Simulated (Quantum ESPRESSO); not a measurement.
# NiO: crystal structure

NiO (space group R3̄m, No. 166); a = 2.927 Å and c = 7.071 Å. This is the relaxed structure, by PBEsol in Quantum ESPRESSO.

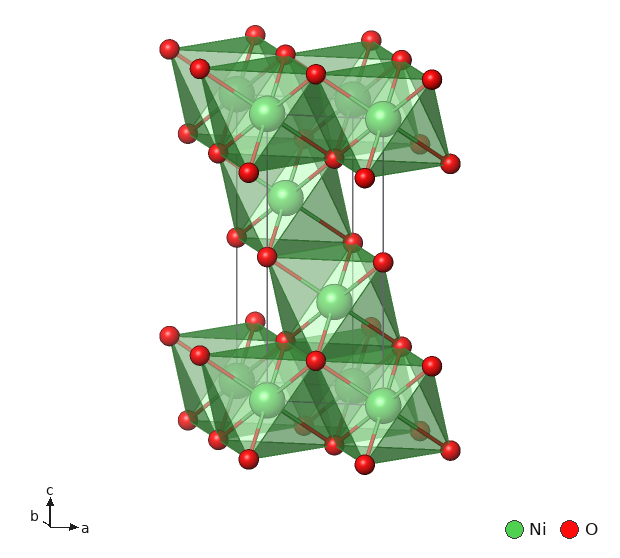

The Ni atoms sit inside the shaded polyhedra. The frame is the conventional cell. Atoms beyond the cell are drawn where they complete the neighbours of those inside.

Each Ni has six O neighbours, 2.06 Å away, at the corners of a regular octahedron. The NiO₆ octahedra share edges and corners with one another. Each O is bound to six Ni. The bonds link all atoms into one three-dimensional net.

The conventional cell holds 3 formula units in 52.5 Å³, which makes a density of 7.09 g/cm³.

Measured cost: 7.5 min on 4 MPI ranks of Intel Xeon Platinum 8488C (Sapphire Rapids), shared host (Quantum ESPRESSO's pw.x, cell relaxation, PBEsol, spin-polarised, NiO, 4 atoms, k-mesh 9×9×9, cutoff 612.3 eV).

[This study's Quantum ESPRESSO runs used version 7.5.]
